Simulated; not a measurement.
# Geometry relaxation, with input and output: SiNH₆Cl₂F

The run: geometry relaxation of SiNH₆Cl₂F. Method and program: RKS PBE0-D4/def2-SVP.

The input holds or restrains some coordinates. Figures and captions count atoms from 1; the log counts them from 0 in places.

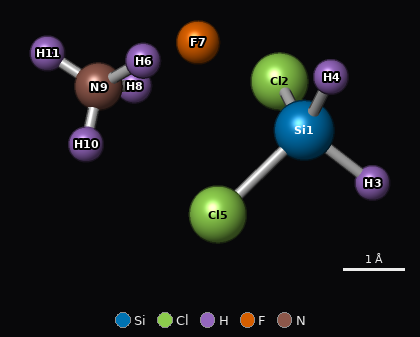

The input geometry (ball-and-stick view, seen at a tilt; atoms are numbered from 1 in the order of the input).

### Results in brief

```json
{"quantity": "outcome", "value": "converged under the restraints of the input"}
{"quantity": "total energy", "value": "−37201.0436 eV"}
{"quantity": "mean-field energy", "value": "−37200.8092 eV"}
{"quantity": "dispersion energy", "value": "−0.2344 eV"}
{"quantity": "SCF solution under orbital rotations", "value": "stable"}
{"quantity": "largest force (length of the vector) at the end, held atoms and coordinates included", "value": "1.565 eV/Å"}
{"quantity": "dipole moment", "value": "5.34 D"}
{"quantity": "hardware", "value": "8 threads of Arm Neoverse V2, 23 GiB of memory available, shared host"}
{"quantity": "wall time", "value": "5.5 s (CPU time 31 s)"}
{"quantity": "peak memory", "value": "0.28 GiB"}
```

### The input
```yaml
crystal:
  periodic: [false, false, false]
  atoms:
    - {symbol: Si, position_ang: [-0.421200, 1.067300, -1.399900]}
    - {symbol: Cl, position_ang: [-0.766700, -0.947400, -1.527700]}
    - {symbol: H, position_ang: [-0.094800, 1.352700, -2.806300]}
    - {symbol: H, position_ang: [-1.519100, 1.916100, -1.021300]}
    - {symbol: Cl, position_ang: [1.403700, 1.337200, -0.533000]}
    - {symbol: H, position_ang: [-0.279300, -0.229800, 1.202000]}
    - {symbol: F, position_ang: [-1.028400, 0.676000, 0.861400]}
    - {symbol: H, position_ang: [0.339800, -1.684500, 0.482200]}
    - {symbol: N, position_ang: [0.519400, -1.126300, 1.318400]}
    - {symbol: H, position_ang: [1.437200, -0.693500, 1.256400]}
    - {symbol: H, position_ang: [0.409400, -1.667700, 2.168000]}
basis:
  gaussian: {orbitals: def2-SVP}
hamiltonian: {xc: pbe0, dispersion: d4}
relax: {f_tol: 0.04, max_steps: 150, escape_saddle: false, constraints: [{distance: [0, 6]}, {distance: [5, 8]}, {distance: [1, 7]}, {distance: [0, 1]}, {distance: [5, 6]}, {distance: [7, 8]}]}
```

Launch command:
```bash
dft run in.yaml --threads 8 --pin off --events-out ev --progress --plain --max-ram 19148MiB
```

### Log
```
Functional definition: PBE0
  name "PBE0"
  cite "Adamo & Barone, J. Chem. Phys. 110, 6158 (1999) doi:10.1063/1.478522"
  cite "Perdew, Burke & Ernzerhof, Phys. Rev. Lett. 77, 3865 (1996) doi:10.1103/PhysRevLett.77.3865"
  parent pbe
  parameter a = 0.25
  parameter kappa = 0.804
  parameter beta = 0.06672455060314922
  exchange = (1 - a)*pbe_x(kappa = kappa, mu = beta*pi^2/3) + a*exact_x
  correlation = pbe_c(beta = beta)
1154 factors; integrals over basis functions are off by at most 3.6e-4 eV
mean field evaluation 1: about -37196.4486 eV, gradient 4.9e1 eV
mean field evaluation 2: about -37194.1163 eV, gradient 6.2e1 eV
mean field evaluation 4: about -37200.7060 eV, gradient 2.5e0 eV
mean field evaluation 8: about -37200.7368 eV, gradient 5.7e-2 eV
mean field evaluation 16: about -37200.7368 eV, gradient 1.3e-5 eV
mean field -37200.73682561 eV, -1367.1018627762 hartree, gradient 1.3e-5 eV, S^2 0.000000; 0 other end points of the search recorded, 0 dependent functions left out
the calculation of the forces begins
reference -37200.73685067 eV, -1367.1018636970 hartree; 35, 35 occupied and 77, 77 virtual orbitals, 1154 factors
relax step   1: F+E_penalty+E_count = -37200.97456781 eV  Δ(F+E_penalty+E_count) = +0.000e0 eV  max|allowed force component| = 9.956e-1 eV/Å  Δτ_max = 0.0000 Å  (26 SCF iters, accepted)
  distance Si 0 - F 6 held at 2.373876 Å   reaction = +4.4663e-1 eV/Å
  distance H 5 - N 8 held at 1.206310 Å   reaction = -1.8803e-1 eV/Å
  distance Cl 1 - H 7 held at 2.409846 Å   reaction = -1.8300e-1 eV/Å
  distance Si 0 - Cl 1 held at 2.048101 Å   reaction = -5.8936e-1 eV/Å
  distance H 5 - F 6 held at 1.223778 Å   reaction = +1.2840e0 eV/Å
  distance H 7 - N 8 held at 1.021310 Å   reaction = -1.0795e-1 eV/Å
these checks for a lower state are left out or cut short: starts, cluster_reference, orbital_swaps, neighbouring_geometries, increment
1154 factors; integrals over basis functions are off by at most 4.1e-4 eV
mean field -37200.79602266 eV, -1367.1040382277 hartree, gradient 2.6e-5 eV, S^2 0.000000; 0 other end points of the search recorded, 0 dependent functions left out
the calculation of the forces begins
reference -37200.79604777 eV, -1367.1040391505 hartree; 35, 35 occupied and 77, 77 virtual orbitals, 1154 factors
relax step   2: F+E_penalty+E_count = -37201.02951169 eV  Δ(F+E_penalty+E_count) = -5.494e-2 eV  max|allowed force component| = 1.897e-1 eV/Å  Δτ_max = 0.1186 Å  (27 SCF iters, accepted)
  distance Si 0 - F 6 held at 2.373876 Å   reaction = +5.0085e-1 eV/Å
  distance H 5 - N 8 held at 1.206310 Å   reaction = -3.2975e-1 eV/Å
  distance Cl 1 - H 7 held at 2.409846 Å   reaction = -1.3393e-1 eV/Å
  distance Si 0 - Cl 1 held at 2.048101 Å   reaction = -1.0117e0 eV/Å
  distance H 5 - F 6 held at 1.223778 Å   reaction = +1.2093e0 eV/Å
  distance H 7 - N 8 held at 1.021310 Å   reaction = -2.6912e-1 eV/Å
these checks for a lower state are left out or cut short: starts, cluster_reference, orbital_swaps, neighbouring_geometries, increment
1154 factors; integrals over basis functions are off by at most 4.2e-4 eV
mean field -37200.80787831 eV, -1367.1044739147 hartree, gradient 1.1e-5 eV, S^2 0.000000; 0 other end points of the search recorded, 0 dependent functions left out
the calculation of the forces begins
reference -37200.80790360 eV, -1367.1044748441 hartree; 35, 35 occupied and 77, 77 virtual orbitals, 1154 factors
relax step   3: F+E_penalty+E_count = -37201.04188419 eV  Δ(F+E_penalty+E_count) = -1.237e-2 eV  max|allowed force component| = 1.412e-1 eV/Å  Δτ_max = 0.0381 Å  (28 SCF iters, accepted)
  distance Si 0 - F 6 held at 2.373876 Å   reaction = +5.0857e-1 eV/Å
  distance H 5 - N 8 held at 1.206310 Å   reaction = -3.6382e-1 eV/Å
  distance Cl 1 - H 7 held at 2.409846 Å   reaction = -1.8603e-1 eV/Å
  distance Si 0 - Cl 1 held at 2.048101 Å   reaction = -9.8350e-1 eV/Å
  distance H 5 - F 6 held at 1.223778 Å   reaction = +1.1612e0 eV/Å
  distance H 7 - N 8 held at 1.021310 Å   reaction = -2.3047e-1 eV/Å
these checks for a lower state are left out or cut short: starts, cluster_reference, orbital_swaps, neighbouring_geometries, increment
1154 factors; integrals over basis functions are off by at most 4.2e-4 eV
mean field evaluation 32: about -37200.8083 eV, gradient 5.6e-1 eV
mean field -37200.80915196 eV, -1367.1045207205 hartree, gradient 2.4e-5 eV, S^2 0.000000; 0 other end points of the search recorded, 0 dependent functions left out
the calculation of the forces begins
reference -37200.80917724 eV, -1367.1045216495 hartree; 35, 35 occupied and 77, 77 virtual orbitals, 1154 factors
relax step   4: F+E_penalty+E_count = -37201.04355246 eV  Δ(F+E_penalty+E_count) = -1.668e-3 eV  max|allowed force component| = 3.165e-2 eV/Å  Δτ_max = 0.0121 Å  (24 SCF iters, accepted)
```

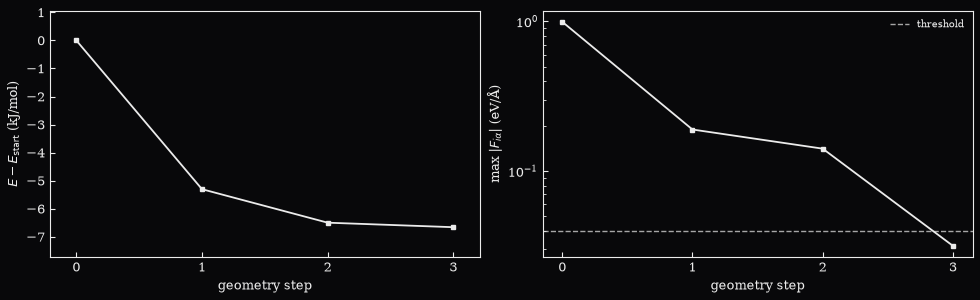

Progress of the restrained relaxation, step by step (the first geometry is step 0 here and step 1 in the log).

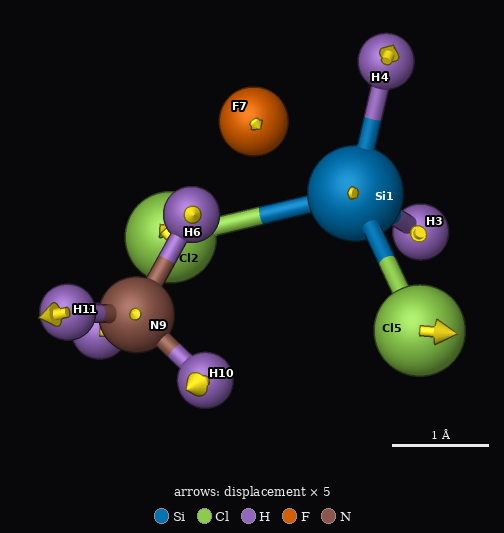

The starting structure with the displacements as yellow arrows, magnified 5 times (ball-and-stick view, seen at a tilt). The two geometries are laid on each other by the best rigid fit. The atom that moves furthest after the best rigid fit is Cl5 (0.083 Å). By element the largest moves are Cl 0.083 Å, H 0.074 Å, F 0.026 Å, Si 0.023 Å, N 0.019 Å. Among the contacts that change: Si1–Cl5 2.038 → 2.096 Å, Si1–H4 1.438 → 1.476 Å, Si1–H3 1.472 → 1.495 Å, N9–H11 1.013 → 1.018 Å. Among the angles that change: Cl2–Si1–Cl5 107.9° → 110.9°. Over 3 geometry steps the energy falls by 6.66 kJ/mol. Largest force component: 1 eV/Å at the start, 0.032 eV/Å at the end. (Atoms are counted from 1 in the order of the input.)

```
  distance Si 0 - F 6 held at 2.373876 Å   reaction = +5.0405e-1 eV/Å
  distance H 5 - N 8 held at 1.206310 Å   reaction = -3.6963e-1 eV/Å
  distance Cl 1 - H 7 held at 2.409846 Å   reaction = -1.5193e-1 eV/Å
  distance Si 0 - Cl 1 held at 2.048101 Å   reaction = -9.8201e-1 eV/Å
  distance H 5 - F 6 held at 1.223778 Å   reaction = +1.1737e0 eV/Å
  distance H 7 - N 8 held at 1.021310 Å   reaction = -1.9085e-1 eV/Å
1154 factors; integrals over basis functions are off by at most 4.2e-4 eV
mean field -37200.80915196 eV, -1367.1045207205 hartree, gradient 2.4e-5 eV, S^2 0.000000; 1 other end points of the search recorded, 0 dependent functions left out
the calculation of the forces begins
reference -37200.80917724 eV, -1367.1045216495 hartree; 35, 35 occupied and 77, 77 virtual orbitals, 1154 factors
Total energy: -37201.04357774 eV, -1367.1131357089 hartree
Atom 0 at    -0.431690     1.049330    -1.408795 Å, force     0.088595     0.878230     0.545750 eV/Å
Atom 1 at    -0.804167    -0.960834    -1.532171 Å, force    -0.250109    -0.924370    -0.169384 eV/Å
Atom 2 at    -0.097415     1.333387    -2.837699 Å, force    -0.003691     0.005363     0.006172 eV/Å
Atom 3 at    -1.554003     1.938888    -1.051422 Å, force    -0.001736     0.001458    -0.008042 eV/Å
Atom 4 at     1.440778     1.411123    -0.540056 Å, force    -0.013633    -0.003494    -0.007806 eV/Å
Atom 5 at    -0.268290    -0.219343     1.236638 Å, force    -0.963350     1.171618    -0.383481 eV/Å
Atom 6 at    -1.004604     0.685121     0.865937 Å, force     0.801824    -0.776695    -0.134927 eV/Å
Atom 7 at     0.357428    -1.641335     0.466572 Å, force     0.054852    -0.129453    -0.022113 eV/Å
Atom 8 at     0.515917    -1.130498     1.336631 Å, force     0.247680    -0.162197     0.206378 eV/Å
Atom 9 at     1.454302    -0.731212     1.318041 Å, force     0.009009    -0.030046    -0.009722 eV/Å
Atom 10 at     0.391744    -1.734527     2.146523 Å, force     0.030560    -0.030414    -0.022826 eV/Å
Dipole moment:     0.467411    -0.842716     0.555610 e Å
```

### Trajectory as extended XYZ (Å, eV, eV/Å), 4 frames, from step=1 to step=4
```
11
Properties=species:S:1:pos:R:3:forces:R:3 step=1 energy=-37200.97457
Si   -0.4212    1.0673   -1.3999   -0.2614   0.0330   0.3354
Cl   -0.7667   -0.9474   -1.5277   -0.3649  -1.0097  -0.2907
H    -0.0948    1.3527   -2.8063    0.0653   0.1369  -0.4155
H    -1.5191    1.9161   -1.0213   -0.5787   0.5054   0.1366
Cl    1.4037    1.3372   -0.5330    0.9956   0.3454   0.3941
H    -0.2793   -0.2298    1.2020   -1.0060   1.1831  -0.3120
F    -1.0284    0.6760    0.8614    0.8092  -0.8002  -0.0581
H     0.3398   -1.6845    0.4822    0.1240  -0.1043   0.0127
N     0.5194   -1.1263    1.3184   -0.0208  -0.0587   0.0953
H     1.4372   -0.6935    1.2564    0.1594  -0.0654  -0.0180
H     0.4094   -1.6677    2.1680    0.0783  -0.1655   0.1202
11
Properties=species:S:1:pos:R:3:forces:R:3 step=2 energy=-37201.02951
Si   -0.4214    1.0307   -1.3963    0.1789   0.9697   0.4976
Cl   -0.8206   -0.9725   -1.5473   -0.1762  -0.9101  -0.0673
H    -0.1132    1.3284   -2.8226    0.0758  -0.0174  -0.0986
H    -1.5341    1.9161   -1.0425   -0.1618   0.1228   0.0724
Cl    1.4652    1.4358   -0.5568   -0.1897  -0.1513   0.0068
H    -0.2634   -0.2134    1.2357   -1.0205   1.1082  -0.3385
F    -1.0099    0.6878    0.8778    0.9086  -0.8016  -0.2036
H     0.3653   -1.6223    0.4474    0.0729  -0.1745   0.0036
N     0.5140   -1.1309    1.3303    0.3071  -0.0444   0.3345
H     1.4501   -0.7195    1.3372   -0.0715  -0.1420  -0.0178
H     0.3680   -1.7400    2.1373    0.0763   0.0407  -0.1889
11
Properties=species:S:1:pos:R:3:forces:R:3 step=3 energy=-37201.04188
Si   -0.4357    1.0535   -1.4122    0.1978   0.8532   0.5738
Cl   -0.8045   -0.9579   -1.5265   -0.2514  -0.9219  -0.1904
H    -0.1001    1.3364   -2.8414   -0.0153  -0.0047   0.0086
H    -1.5564    1.9431   -1.0574   -0.0316   0.0164   0.0131
Cl    1.4415    1.4214   -0.5465   -0.0729  -0.0189  -0.0256
H    -0.2638   -0.2238    1.2358   -0.9607   1.1630  -0.3992
F    -0.9982    0.6817    0.8639    0.7849  -0.7489  -0.1360
H     0.3606   -1.6467    0.4673    0.0667  -0.1364  -0.0082
N     0.5174   -1.1372    1.3385    0.2555  -0.1160   0.2596
H     1.4554   -0.7344    1.3265   -0.0262  -0.0705  -0.0149
H     0.3838   -1.7361    2.1522    0.0531  -0.0152  -0.0808
11
Properties=species:S:1:pos:R:3:forces:R:3 step=4 energy=-37201.04355
Si   -0.4317    1.0493   -1.4088    0.0886   0.8782   0.5457
Cl   -0.8042   -0.9608   -1.5322   -0.2501  -0.9244  -0.1694
H    -0.0974    1.3334   -2.8377   -0.0037   0.0054   0.0062
H    -1.5540    1.9389   -1.0514   -0.0017   0.0015  -0.0080
Cl    1.4408    1.4111   -0.5401   -0.0136  -0.0035  -0.0078
H    -0.2683   -0.2193    1.2366   -0.9634   1.1716  -0.3835
F    -1.0046    0.6851    0.8659    0.8018  -0.7767  -0.1349
H     0.3574   -1.6413    0.4666    0.0549  -0.1295  -0.0221
N     0.5159   -1.1305    1.3366    0.2477  -0.1622   0.2064
H     1.4543   -0.7312    1.3180    0.0090  -0.0300  -0.0097
H     0.3917   -1.7345    2.1465    0.0306  -0.0304  -0.0228
```

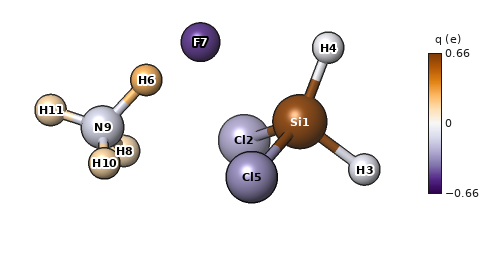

Mulliken charges, as the colour of each atom (ball-and-stick view, seen at a tilt; atoms are numbered from 1 in the order of the input). By element: Si +0.63, Cl −0.32 to −0.29, H −0.09 to +0.28, F −0.50 and N −0.14 e.
